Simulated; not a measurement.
# V_O(1) in LiLaO₂ by PBEsol and r²SCAN

An O vacancy (V_O(1)) in LiLaO₂ (P2₁/c), in a supercell of 64 atoms, run with PBEsol and with r²SCAN, both on PBEsol geometries, the first with 2 × 2 × 2 k-points, the second with 1 × 1 × 1 k-points. Chemical potentials are those of the pure elements in each functional. For O this is the O-rich limit, where the defect costs the most; other conditions shift all charge states alike. Each panel has its own valence edge at zero. The table lists the levels that lie inside the gap in both.

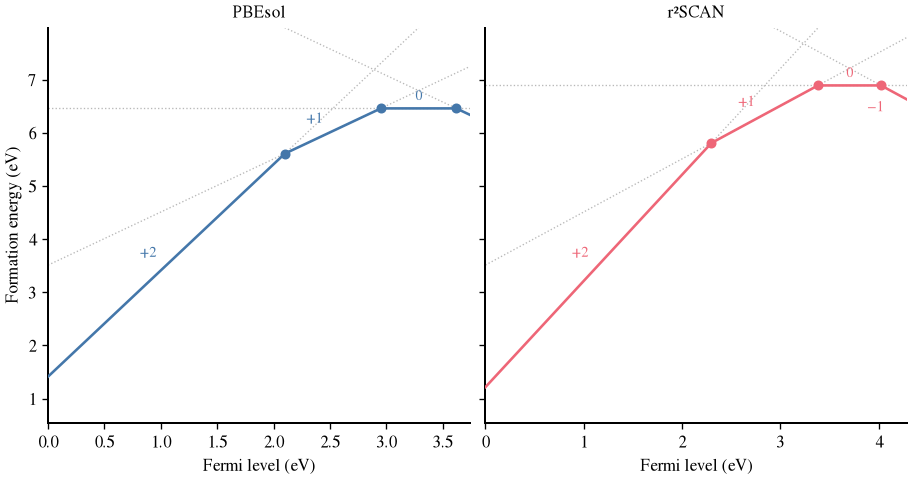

| level above the valence edge (eV) | PBEsol | r²SCAN |
| --- | --- | --- |
| ε(+2/+1) | 2.10 | 2.30 |
| ε(+1/0) | 2.95 | 3.38 |
| ε(0/−1) | 3.62 | 4.02 |
| gap | 3.74 | 4.29 |

The gap opens from 3.74 eV in PBEsol to 4.29 eV in r²SCAN. Through the gap the lowest state goes +2 → +1 → 0 → −1 in both. Of the levels inside both gaps, counted from each one's valence edge, ε(+1/0) moves the most, up by 0.43 eV. Under these conditions the neutral defect costs 6.46 eV in PBEsol and 6.90 eV in r²SCAN. The k-points differ too, so differences of a tenth of an eV needn't come from the functional. Charge states from +2 to −1 were run. Levels within about 0.2 eV of a band edge can't be told from shallow ones in a cell of 64 atoms. Dotted lines continue the other charge states. Whether LiLaO₂ takes this structure at room conditions isn't tested here.

Values given without a source come from calculations.

Wall times in the study that this comes from, which may hold more runs than are used here, all on 4 threads of Arm Neoverse V2, shared host:

| run | level | formula | atoms | charge | k-mesh | cutoff | runs | wall time |
| --- | --- | --- | --- | --- | --- | --- | --- | --- |
| relaxation of atoms | PBEsol, spin-polarised | Li16La16O31 | 63 | -1 to +1 | 1×1×1 | 420 eV | 3 | 2.5 to 5.8 min each |
| relaxation of atoms | PBEsol | Li16La16O31 | 63 | 0 to +2 | 1×1×1 | 420 eV | 2 | 86 s to 1.7 min each |
| relaxation of atoms | PBEsol | LiLaO2 | 64 | 0 | 1×1×1 | 420 eV | 1 | 14 s |
| SCF and bands | PBEsol | LiLaO2 | 16 | 0 | 5×5×5 | 420 eV | 2 | 44 to 47 s each |
| SCF and fields at the nuclei, from a saved state | PBEsol, spin-polarised | Li16La16O31 | 63 | -1 to +1 | 2×2×2 | 420 eV | 3 | 2.5 to 3 min each |
| SCF, from a saved state | PBEsol | Li16La16O31 | 63 | 0 to +2 | 2×2×2 | 420 eV | 5 | 61 to 72 s each |
| SCF | PBEsol | LiLaO2 | 64 | 0 | 2×2×2 | 420 eV | 1 | 44 s |
| place-levels (post-processing) | PBEsol | Li16La16O31 | 63 | 0 | – | – | 1 | 0.48 s |
| SCF and fields at the nuclei | r2SCAN, spin-polarised | Li16La16O31 | 63 | -1 to +1 | 1×1×1 | 500 eV | 3 | 1.9 to 2 min each |
| SCF | r2SCAN | Li16La16O31 | 63 | 0 to +2 | 1×1×1 | 500 eV | 2 | 32 to 36 s each |
| SCF | r2SCAN | LiLaO2 | 64 | 0 | 1×1×1 | 500 eV | 1 | 20 s |
| SCF and bands | r2SCAN | LiLaO2 | 16 | 0 | 5×5×5 | 500 eV | 1 | 86 s |
| place-levels (post-processing) | r2SCAN | Li16La16O31 | 63 | 0 | – | – | 1 | 0.27 s |

Each time is that of one step. Some steps read the files of earlier runs, which need not all be listed here.
